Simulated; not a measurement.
# BaTiB2O6: a trial structure relaxed, part 2 of 4

Where does BaTiB2O6 go from the start given, structure reported for this formula (R-3, No. 148)?

DFT PBE, scalar-relativistic, plane waves, PAW. Earlier steps stand in the parts before.

## (3) Coarse relaxation

Contents of input.yaml:

```yaml
crystal:
  lattice:
    - [2.5102498832, 1.4492934458, 5.46147]
    - [-2.5102498832, 1.4492934458, 5.46147]
    - [0.0, -2.8985868915, 5.46147]
  atoms:
    - { symbol: Ba, position: [0.0, 0.0, 0.0] }
    - { symbol: Ti, position: [0.5, 0.5, 0.5] }
    - { symbol: B, position: [0.7658, 0.7658, 0.7658] }
    - { symbol: B, position: [0.2342, 0.2342, 0.2342] }
    - { symbol: O, position: [0.0767, 0.5774, 0.6364] }
    - { symbol: O, position: [0.6364, 0.0767, 0.5774] }
    - { symbol: O, position: [0.5774, 0.6364, 0.0767] }
    - { symbol: O, position: [0.9233, 0.4226, 0.3636] }
    - { symbol: O, position: [0.3636, 0.9233, 0.4226] }
    - { symbol: O, position: [0.4226, 0.3636, 0.9233] }
basis:
  ecutwfc: 420
kpoints:
  mp_grid: { grid: [6, 6, 6] }
hamiltonian:
  xc: pbe
scf:
  occupations: { method: gaussian, width: 0.1 }
  lower_state_search: "off"
output:
  forces: true
  stress: true
  eigenvalues: true
relax:
  adjacent_minimum: "off"
  f_tol: 0.04
  max_steps: 70
  cell: { stress_tol: 0.4 }
```

Command:

```
$ dft run input.yaml --threads 1 --pin off --max-ram 2560MiB --backend cpu --events-out ev --progress --plain --runs-dir out
```

The program printed:

```text
Warning: RAYON_NUM_THREADS=1 ignored (pool sized by the plan → 1); use --threads N
Engine: dft, x86_64-unknown-linux-gnu
Pseudopotentials: kind: paw
Pseudopotential: Ba, paw, valence charge 10, recommended cutoff 420 eV (normal), Ba.paw
Pseudopotential: Ti, paw, valence charge 12, recommended cutoff 420 eV (normal), Ti.paw
Pseudopotential: B, paw, valence charge 3, recommended cutoff 420 eV (normal), B.paw
Pseudopotential: O, paw, valence charge 6, recommended cutoff 420 eV (normal), O.paw
Functional definition: PBE
  parameter kappa = 0.804
  parameter beta = 0.06672455060314922
  exchange = pbe_x(kappa = kappa, mu = beta*pi^2/3)
  correlation = pbe_c(beta = beta)
Crystal: 10 atoms, lattice volume = 119.216 Å³
Basis set: ecut = 420 eV, 2353 PW (Γ), exchange–correlation on 90×90×90 points (8 copies of the dense FFT grid, shifted against one another)
Bands: 42, of which v1, the nominal top of the filled ones, is band 32 counted from 1 (31 counted from 0)
Symmetry: 6 space group operations
Space group: R-3 (ITA 148), of the structure as read, at distance tolerance 4.9e-5 Å
k-points: 40 of 216
Non-local potential: Ba, projectors of the file, l = 0: 3, l = 1: 2, l = 2: 2, l = 3: 2
Non-local potential: Ti, projectors of the file, l = 0: 3, l = 1: 2, l = 2: 3, l = 3: 1
Non-local potential: B, projectors of the file, l = 0: 2, l = 1: 2, l = 2: 1
Non-local potential: O, projectors of the file, l = 0: 2, l = 1: 2, l = 2: 1
PAW form: soft (Blöchl's): semilocal exchange-correlation on the pseudo side does not see the compensation charge
PAW one-centre angular grid: Ba, 194 points (default); XC on 64 Gauss nodes
PAW one-centre angular grid: Ti, 590 points (default); XC on 64 Gauss nodes
PAW one-centre angular grid: B, 110 points (default); XC on 64 Gauss nodes
PAW one-centre angular grid: O, 110 points (default); XC on 64 Gauss nodes
Initial density: superposition of atomic densities (neutral atoms: chi_scale 0, normalization atom), corrected by the library's trained network
Initial wavefunctions: pseudopotential atomic-orbital guess
Functional: x = pbe(κ = 0.804, μ = 0.2195149727645171), c = pbe(β = 0.06672455060314922)
SCF iter   1: F=—  HF=-12178.818283 eV  |F-HF|=—  |Δ(HF+E_count)|=         —  Δρ=2.12e-3  dr2=2.08e-3  ethr=1.77e-3  ⟨swp⟩=9.3  Hψ=8636  notcnv=0  defer=21
preconditioner: auto → Resta (q_TF=auto, 2.460 Å⁻¹)  ε∞=4.5  [insulator: Δε(μ)=2.544 eV  Ē_g=13.566 eV  σ=0.100 eV  W_gap=1.00  n_scr=28 (ndim 8)  ℏωp=25.4 eV  f_vac=0.036  D(μ)=0.00/eV (n_scr^D=0)  ε∞_Penn≈4.5]
SCF iter   2: F=—  HF=-12178.820720 eV  |F-HF|=—  |Δ(HF+E_count)|=   2.44e-3  Δρ=1.17e-3  dr2=6.62e-4  ethr=3.25e-6  ⟨swp⟩=2.0  Hψ=3283  notcnv=0  defer=22
SCF iter   3: F=—  HF=-12178.821503 eV  |F-HF|=—  |Δ(HF+E_count)|=   7.83e-4  Δρ=4.48e-4  dr2=9.58e-5  ethr=1.04e-6  ⟨swp⟩=2.0  Hψ=2190  notcnv=0  defer=22
SCF iter   4: F=—  HF=-12178.821579 eV  |F-HF|=—  |Δ(HF+E_count)|=   7.58e-5  Δρ=8.87e-5  dr2=8.36e-6  ethr=1.50e-7  ⟨swp⟩=2.4  Hψ=2774  notcnv=0  defer=22
SCF iter   5: F=—  HF=-12178.821586 eV  |F-HF|=—  |Δ(HF+E_count)|=   7.29e-6  Δρ=7.49e-5  dr2=7.13e-6  ethr=1.31e-8  ⟨swp⟩=2.0  Hψ=2704  notcnv=0  defer=22
SCF iter   6: F=—  HF=-12178.821586 eV  |F-HF|=—  |Δ(HF+E_count)|=   7.29e-7  Δρ=2.22e-5  dr2=6.38e-7  ethr=1.11e-8  ⟨swp⟩=2.4  Hψ=2550  notcnv=0  defer=22
SCF iter   7: F=-12178.821586 eV  HF=-12178.821586 eV  |F-HF|=2.56e-8  |Δ(HF+E_count)|=   3.53e-7  Δρ=4.39e-6  dr2=3.47e-8  ethr=1.56e-10  ⟨swp⟩=10.5  Hψ=9008  notcnv=0
SCF 1 converged in 7 iterations: F = -12178.821586 eV  dr2 = 3.47e-8
relax step   1: F+E_penalty+E_count = -12178.82158605 eV  Δ(F+E_penalty+E_count) = +0.000e0 eV  max|allowed force component| = 4.953e-1 eV/Å  Δτ_max = 0.0000 Å  P = +6.245 GPa  Ω = 119.216 Å³  (7 SCF iters, dr2 threshold 1.00e-7 eV, accepted)
Crystal: 10 atoms, lattice volume = 123.615 Å³
Basis set: ecut = 420 eV, 2443 PW (Γ), exchange–correlation on 90×90×90 points (8 copies of the dense FFT grid, shifted against one another)
Initial density: handed on by an earlier stage of this run
Initial wavefunctions: those handed on with the density
iter 1 solved again at ethr=4.25e-5 eV; its pass at ethr=3.10e-3 eV (dr2=2.72e-2 eV) is discarded
SCF iter   1: F=—  HF=-12178.911506 eV  |F-HF|=—  |Δ(HF+E_count)|=         —  Δρ=5.14e-3  dr2=2.64e-2  ethr=4.25e-5  ⟨swp⟩=1.2  Hψ=8623  notcnv=0
preconditioner: auto → Resta (q_TF=auto, 2.445 Å⁻¹)  ε∞=4.5  [insulator: Δε(μ)=2.363 eV  Ē_g=13.304 eV  σ=0.100 eV  W_gap=1.00  n_scr=28 (ndim 8)  ℏωp=25.0 eV  f_vac=0.048  D(μ)=0.00/eV (n_scr^D=0)  ε∞_Penn≈4.5]
SCF iter   2: F=—  HF=-12178.906078 eV  |F-HF|=—  |Δ(HF+E_count)|=   5.43e-3  Δρ=2.28e-3  dr2=5.41e-3  ethr=4.13e-5  ⟨swp⟩=2.0  Hψ=2316  notcnv=0
SCF iter   3: F=—  HF=-12178.905917 eV  |F-HF|=—  |Δ(HF+E_count)|=   1.60e-4  Δρ=1.22e-3  dr2=2.15e-3  ethr=8.45e-6  ⟨swp⟩=2.1  Hψ=2878  notcnv=0
SCF iter   4: F=—  HF=-12178.905830 eV  |F-HF|=—  |Δ(HF+E_count)|=   8.76e-5  Δρ=4.69e-4  dr2=3.73e-4  ethr=3.36e-6  ⟨swp⟩=2.3  Hψ=3025  notcnv=0
SCF iter   5: F=—  HF=-12178.905838 eV  |F-HF|=—  |Δ(HF+E_count)|=   8.47e-6  Δρ=1.72e-4  dr2=3.31e-5  ethr=5.83e-7  ⟨swp⟩=3.0  Hψ=2879  notcnv=0
SCF iter   6: F=-12178.905880 eV  HF=-12178.905879 eV  |F-HF|=1.17e-6  |Δ(HF+E_count)|=   4.05e-5  Δρ=2.37e-5  dr2=6.66e-7  ethr=1.56e-9  ⟨swp⟩=7.3  Hψ=10148  notcnv=0
SCF 2 converged in 6 iterations: F = -12178.905880 eV  dr2 = 6.66e-7
relax step   2: F+E_penalty+E_count = -12178.90587991 eV  Δ(F+E_penalty+E_count) = -8.429e-2 eV  max|allowed force component| = 1.981e-1 eV/Å  Δτ_max = 0.0258 Å  P = +0.950 GPa  Ω = 123.615 Å³  energy of the carried Pulay correction = -1.633e-2 eV  (6 SCF iters, dr2 threshold 1.00e-6 eV, accepted)
Crystal: 10 atoms, lattice volume = 122.479 Å³
Basis set: ecut = 420 eV, 2437 PW (Γ), exchange–correlation on 90×90×90 points (8 copies of the dense FFT grid, shifted against one another)
iter 1 solved again at ethr=5.22e-5 eV; its pass at ethr=3.10e-3 eV (dr2=3.34e-2 eV) is discarded
SCF iter   1: F=—  HF=-12178.927541 eV  |F-HF|=—  |Δ(HF+E_count)|=         —  Δρ=6.04e-3  dr2=3.43e-2  ethr=5.22e-5  ⟨swp⟩=1.3  Hψ=8503  notcnv=0
preconditioner: auto → Resta (q_TF=auto, 2.449 Å⁻¹)  ε∞=4.6  [insulator: Δε(μ)=2.394 eV  Ē_g=13.281 eV  σ=0.100 eV  W_gap=1.00  n_scr=28 (ndim 8)  ℏωp=25.1 eV  f_vac=0.034  D(μ)=0.00/eV (n_scr^D=0)  ε∞_Penn≈4.6]
SCF iter   2: F=—  HF=-12178.924637 eV  |F-HF|=—  |Δ(HF+E_count)|=   2.90e-3  Δρ=3.29e-3  dr2=7.22e-3  ethr=5.22e-5  ⟨swp⟩=2.0  Hψ=1925  notcnv=0
SCF iter   3: F=—  HF=-12178.925177 eV  |F-HF|=—  |Δ(HF+E_count)|=   5.41e-4  Δρ=1.72e-3  dr2=3.86e-3  ethr=1.13e-5  ⟨swp⟩=2.0  Hψ=3133  notcnv=0
SCF iter   4: F=—  HF=-12178.924896 eV  |F-HF|=—  |Δ(HF+E_count)|=   2.81e-4  Δρ=3.67e-4  dr2=2.13e-4  ethr=6.02e-6  ⟨swp⟩=2.2  Hψ=2953  notcnv=0
SCF iter   5: F=—  HF=-12178.924855 eV  |F-HF|=—  |Δ(HF+E_count)|=   4.12e-5  Δρ=1.41e-4  dr2=4.30e-5  ethr=3.32e-7  ⟨swp⟩=2.5  Hψ=2758  notcnv=0
SCF iter   6: F=—  HF=-12178.924873 eV  |F-HF|=—  |Δ(HF+E_count)|=   1.78e-5  Δρ=2.82e-5  dr2=1.54e-6  ethr=6.72e-8  ⟨swp⟩=2.0  Hψ=2408  notcnv=0
SCF iter   7: F=-12178.924875 eV  HF=-12178.924875 eV  |F-HF|=9.13e-8  |Δ(HF+E_count)|=   1.80e-6  Δρ=7.50e-6  dr2=7.19e-8  ethr=1.56e-9  ⟨swp⟩=8.1  Hψ=7714  notcnv=0
SCF 3 converged in 7 iterations: F = -12178.924875 eV  dr2 = 7.19e-8
relax step   3: F+E_penalty+E_count = -12178.92487486 eV  Δ(F+E_penalty+E_count) = -1.899e-2 eV  max|allowed force component| = 2.192e-1 eV/Å  Δτ_max = 0.0561 Å  P = -0.157 GPa  Ω = 122.479 Å³  energy of the carried Pulay correction = -1.217e-2 eV  (7 SCF iters, dr2 threshold 1.00e-6 eV, accepted)
[... from here on, the SCF cycles and remarks between the steps are left out ...]
relax step   4: F+E_penalty+E_count = -12178.93092205 eV  Δ(F+E_penalty+E_count) = -6.047e-3 eV  max|allowed force component| = 6.638e-2 eV/Å  Δτ_max = 0.0228 Å  P = -0.084 GPa  Ω = 123.150 Å³  energy of the carried Pulay correction = -1.464e-2 eV  (6 SCF iters, dr2 threshold 1.00e-6 eV, accepted)
relax step   5: F+E_penalty+E_count = -12178.93492529 eV  Δ(F+E_penalty+E_count) = -4.003e-3 eV  max|allowed force component| = 1.477e-1 eV/Å  Δτ_max = 0.0233 Å  P = -0.471 GPa  Ω = 123.783 Å³  energy of the carried Pulay correction = -1.695e-2 eV  (6 SCF iters, dr2 threshold 2.75e-7 eV, accepted)
relax step   6: F+E_penalty+E_count = -12178.94448429 eV  Δ(F+E_penalty+E_count) = -9.559e-3 eV  max|allowed force component| = 1.903e-1 eV/Å  Δτ_max = 0.0728 Å  P = -1.181 GPa  Ω = 124.431 Å³  energy of the carried Pulay correction = -1.930e-2 eV  (7 SCF iters, dr2 threshold 1.00e-6 eV, accepted)
relax step   7: F+E_penalty+E_count = -12178.95234883 eV  Δ(F+E_penalty+E_count) = -7.865e-3 eV  max|allowed force component| = 1.413e-1 eV/Å  Δτ_max = 0.0129 Å  P = +0.556 GPa  Ω = 123.235 Å³  energy of the carried Pulay correction = -1.495e-2 eV  (6 SCF iters, dr2 threshold 1.00e-6 eV, accepted)
relax step   8: F+E_penalty+E_count = -12178.95265919 eV  Δ(F+E_penalty+E_count) = -3.104e-4 eV  max|allowed force component| = 3.776e-3 eV/Å  Δτ_max = 0.0074 Å  P = -0.011 GPa  Ω = 123.569 Å³  energy of the carried Pulay correction = -1.617e-2 eV  (5 SCF iters, dr2 threshold 1.00e-6 eV, accepted)
relax step   9: F+E_penalty+E_count = -12178.97352304 eV  Δ(F+E_penalty+E_count) = -2.086e-2 eV  max|allowed force component| = 3.932e-3 eV/Å  Δτ_max = 0.0000 Å  P = +0.274 GPa  Ω = 123.569 Å³  stress off target by 4.06e-1 GPa  SCF on the basis re-selected at this cell (its energy is not comparable with the rows above)  (5 SCF iters)
relax step  10: F+E_penalty+E_count = -12178.97268965 eV  Δ(F+E_penalty+E_count) = +8.334e-4 eV  max|allowed force component| = 1.066e-2 eV/Å  Δτ_max = 0.0071 Å  P = +0.057 GPa  Ω = 123.945 Å³  energy of the carried Pulay correction = -1.487e-3 eV  (5 SCF iters, dr2 threshold 4.12e-7 eV, accepted)
iter 1 solved again at ethr=4.52e-7 eV; its pass at ethr=3.10e-3 eV (dr2=2.90e-4 eV) is discarded
SCF iter   1: F=—  HF=-12178.974322 eV  |F-HF|=—  |Δ(HF+E_count)|=         —  Δρ=5.91e-5  dr2=6.26e-7  ethr=4.52e-7  ⟨swp⟩=3.0  Hψ=12842  notcnv=0
preconditioner: auto → Resta (q_TF=auto, 2.444 Å⁻¹)  ε∞=4.6  [insulator: Δε(μ)=2.535 eV  Ē_g=13.224 eV  σ=0.100 eV  W_gap=1.00  n_scr=28 (ndim 8)  ℏωp=25.0 eV  f_vac=0.042  D(μ)=0.00/eV (n_scr^D=0)  ε∞_Penn≈4.6]
SCF iter   2: F=—  HF=-12178.974266 eV  |F-HF|=—  |Δ(HF+E_count)|=   5.60e-5  Δρ=2.88e-5  dr2=1.87e-7  ethr=9.78e-10  ⟨swp⟩=2.4  Hψ=2940  notcnv=0
SCF iter   3: F=—  HF=-12178.974276 eV  |F-HF|=—  |Δ(HF+E_count)|=   1.01e-5  Δρ=1.10e-5  dr2=8.26e-8  ethr=2.93e-10  ⟨swp⟩=2.1  Hψ=2545  notcnv=0
SCF iter   4: F=—  HF=-12178.974277 eV  |F-HF|=—  |Δ(HF+E_count)|=   9.47e-7  Δρ=3.47e-6  dr2=1.90e-8  ethr=1.29e-10  ⟨swp⟩=2.6  Hψ=2990  notcnv=0
SCF iter   5: F=-12178.974277 eV  HF=-12178.974277 eV  |F-HF|=2.39e-8  |Δ(HF+E_count)|=  8.51e-10  Δρ=1.48e-6  dr2=1.85e-9  ethr=1.00e-11  ⟨swp⟩=7.6  Hψ=7195  notcnv=0
SCF 11 converged in 5 iterations: F = -12178.974277 eV  dr2 = 1.85e-9
relax step  11: F+E_penalty+E_count = -12178.97427723 eV  Δ(F+E_penalty+E_count) = -1.588e-3 eV  max|allowed force component| = 1.066e-2 eV/Å  Δτ_max = 0.0000 Å  P = +0.068 GPa  Ω = 123.945 Å³  stress off target by 1.38e-1 GPa  SCF on the basis re-selected at this cell (its energy is not comparable with the rows above)  (5 SCF iters)
basis re-selected at this cell: Δ(F+E_penalty+E_count) = -1.588e-3 eV, ΔP = +0.012 GPa vs the last step (what re-selecting the basis moved, of the pressure what is left beyond the Pulay correction that the steps carried, after the strain that the cell walked since its last selection, with what the two solves' SCF thresholds leave and, on support functions, any second-order correction that the steps lacked; it is no measure of the basis error at this ecutwfc). This SCF's stress stands 1.38e-1 GPa from its target on what of the cell is left free (relax.cell.stress_tol is 4.00e-1 GPa) and its largest allowed force component is 1.07e-2 eV/Å (relax.f_tol is 4.00e-2 eV/Å): within both
SCF converged after 5 iterations
Free energy (F): -12178.974277 eV
Harris-Foulkes:  -12178.974277 eV  (|F-HF|=2.39e-8)
Internal energy: -12178.974277 eV  (E = F + TS)
E sigma→0 (E₀):  -12178.974277 eV
Fermi energy:    7.538303 eV
--- Per-component energies (eV) ---
  E_band       = -348.121488
  E_kinetic    = 1595.492948
  E_local      = -4107.452918  (includes V_loc(G=0)·N_el)
  E_nonlocal   = 370.915187
  E_hartree    = 1558.762667
  E_xc         = -774.072244
  E_vxc        = -900.508265  (∫ρ·V_xc dr)
  E_paw        = -7378.399595  (= ΣΔE_a)
  E_vpaw       = -424.110107  (= ΣTr[D̂ρ^β])
  E_aug_tail   = 0.015221  (compensation charges beyond the density's cutoff)
  E_ewald      = -3444.235543
  E_smearing   = -0.000000  (= −TS)
  E_closure    = -0.000000  (closes the sum)
  Σ components = -12178.974277   (vs F -12178.974277, Δ=0.00e0)
--- Forces (eV/Å), atoms counted from 1 ---
  atom   1  Ba     0.00000000     0.00000000     0.00000000
  atom   2  Ti     0.00000000     0.00000000     0.00000000
  atom   3  B      0.00000000    -0.00000000    -0.00083028
  atom   4  B     -0.00000000     0.00000000     0.00083028
  atom   5  O     -0.01066038    -0.00252350     0.00083334
  atom   6  O      0.00751560    -0.00797041     0.00083334
  atom   7  O      0.00314478     0.01049391     0.00083334
  atom   8  O      0.01066038     0.00252350    -0.00083334
  atom   9  O     -0.00751560     0.00797041    -0.00083334
  atom  10  O     -0.00314478    -0.01049391    -0.00083334
  max |Σ_I F_I| component: 8.67e-19 eV/Å
--- Stress (GPa, compression-positive) ---
        0.033184      -0.000024       0.000000
        0.000024       0.033184       0.000000
        0.000000       0.000000       0.138476
  P = ⅓ Tr σ = 0.0683 GPa (0.683 kbar)
--- Band table (eV; the first three rows and the last of 40) ---
  k-point 0: bands = ["-50.6349", "-26.9092", "-26.8414", "-26.8414", "-18.9093", "-12.7321", "-12.2565", "-11.0927", "-11.0927", "-10.8690", "-10.8690", "-4.1602", "-4.1602", "-4.0720", "-0.4384", "0.1705", "0.7755", "0.7755", "1.1735", "1.8342", "1.8342", "3.0977", "3.0977", "3.4215", "4.9152", "4.9152", "5.0025", "5.0025", "5.4183", "5.4183", "6.0500", "6.1449", "8.8068", "9.0825", "9.0825", "11.6477", "11.8592", "11.8592", "12.6316", "12.7782", "13.5900", "13.5900"]
  k-point 1: bands = ["-50.6349", "-26.9091", "-26.8419", "-26.8415", "-18.9046", "-12.6787", "-12.2818", "-11.0934", "-11.0612", "-10.9709", "-10.8787", "-4.1521", "-4.1429", "-4.0908", "-0.2782", "0.0837", "0.8989", "0.9657", "1.3449", "1.6737", "1.8585", "2.7848", "3.2443", "3.8561", "4.5605", "4.8121", "4.9611", "5.0006", "5.1742", "5.2620", "5.8930", "6.1012", "8.9160", "9.1485", "9.2226", "11.4137", "11.8746", "12.0490", "12.7164", "13.1204", "13.4973", "13.6632"]
  k-point 2: bands = ["-50.6349", "-26.9088", "-26.8429", "-26.8417", "-18.8953", "-12.5466", "-12.3305", "-11.2183", "-11.0882", "-10.9847", "-10.8990", "-4.1641", "-4.1097", "-4.0915", "-0.1165", "0.1964", "1.0913", "1.1468", "1.4834", "1.8378", "1.9917", "2.5125", "3.5992", "3.9383", "4.3233", "4.3786", "4.6294", "4.8279", "4.9295", "5.0950", "5.7146", "5.9182", "9.0405", "9.3329", "9.4334", "11.0308", "11.9294", "12.5180", "12.7119", "13.3382", "13.5724", "13.8693"]
  k-point 39: bands = ["-50.6349", "-26.9094", "-26.8414", "-26.8414", "-18.9058", "-12.7693", "-12.2340", "-11.0612", "-11.0612", "-10.9020", "-10.9020", "-4.1680", "-4.1680", "-4.0155", "-0.5449", "0.1993", "0.9866", "0.9866", "1.5622", "1.5622", "1.8207", "2.5912", "3.4355", "3.4355", "4.3150", "4.3150", "5.1410", "5.1410", "5.5321", "5.5321", "5.9097", "6.2715", "8.8321", "9.1577", "9.1577", "11.5549", "11.9966", "11.9966", "12.8908", "13.3589", "13.3589", "13.9178"]
--- Relaxed structure (9 steps of the walk, 9 accepted, 2 SCFs on fresh bases) ---
  F+E_penalty+E_count = -12178.97427723 eV   max|allowed force component| = 1.066e-2 eV/Å   (the final SCF, on the basis selected at the relaxed cell)
  cell:  # Å, volume = 123.9446 Å³
    - [2.5277389200539027, 1.4593907459513034, 5.599801897378489]
    - [-2.5277389200539027, 1.4593907459513034, 5.599801897378489]
    - [8.2562044843209355e-19, -2.918781491851341, 5.599801897391851]
  atoms:
    - { symbol: Ba, position: [-3.900848943158156e-20, -5.628489174919295e-20, -1.6079532799556392e-19] }
    - { symbol: Ti, position: [0.5, 0.5, 0.5000000000000001] }
    - { symbol: B, position: [0.7672996970125882, 0.7672996970125882, 0.7672996970125882] }
    - { symbol: B, position: [0.23270030298741218, 0.23270030298741218, 0.2327003029874122] }
    - { symbol: O, position: [0.0730488104520805, 0.5557568345509041, 0.6638311710469769] }
    - { symbol: O, position: [0.6638311710469769, 0.07304881045208067, 0.5557568345509041] }
    - { symbol: O, position: [0.5557568345509041, 0.6638311710469769, 0.07304881045208073] }
    - { symbol: O, position: [0.9269511895479198, 0.44424316544909626, 0.33616882895302347] }
    - { symbol: O, position: [0.33616882895302314, 0.9269511895479193, 0.444243165449096] }
    - { symbol: O, position: [0.44424316544909614, 0.33616882895302336, 0.9269511895479197] }
```

It took 2.5 min on 1 thread of Intel Xeon Platinum 8375C at 2.90GHz (Ice Lake), shared host; peak memory 0.6 GiB.

Relaxation path:

```csv
step,energy from step 1 (eV/cell),largest force component (eV/Å),pressure (GPa),volume (Å³)
1,0.0000,0.4953,6.24,119.22
2,-0.0843,0.1981,0.95,123.61
3,-0.1033,0.2192,-0.16,122.48
4,-0.1093,0.0664,-0.08,123.15
5,-0.1133,0.1477,-0.47,123.78
6,-0.1229,0.1903,-1.18,124.43
7,-0.1308,0.1413,0.56,123.24
8,-0.1311,0.0038,-0.01,123.57
9,-0.1519,0.0039,0.27,123.57
10,-0.1511,0.0107,0.06,123.94
11,-0.1527,0.0107,0.07,123.94
```

Step 1 is the start. Steps 9, 11 each repeat the geometry before them on a plane-wave basis chosen anew, so the energy can jump there without any move.

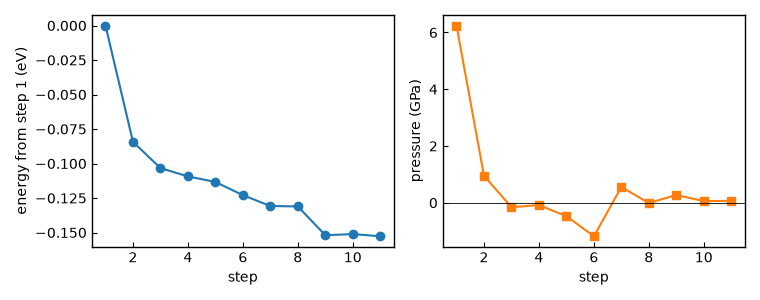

Energy and pressure along the relaxation.

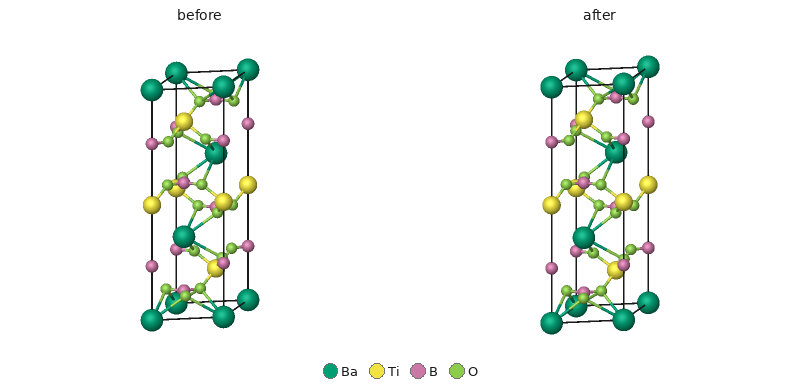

The structure before (left) and after (right) the relaxation, drawn at the same scale.

Lengths and angles in the start's conventional setting:

|  | before | after | change |
| --- | --- | --- | --- |
| a (Å) | 5.020 | 5.055 | +0.7 % |
| b (Å) | 5.020 | 5.055 | +0.7 % |
| c (Å) | 16.384 | 16.799 | +2.5 % |
| volume (Å³/atom) | 11.92 | 12.39 | +4.0 % |
| shortest distance (Å) | 1.370 | 1.380 | +0.7 % |
| space group (0.01 Å) | R-3 | R-3 | same |

The run keeps the 6 symmetry operations of the start, so it could not have lowered the symmetry.

(Continued in part 3 of 4.)
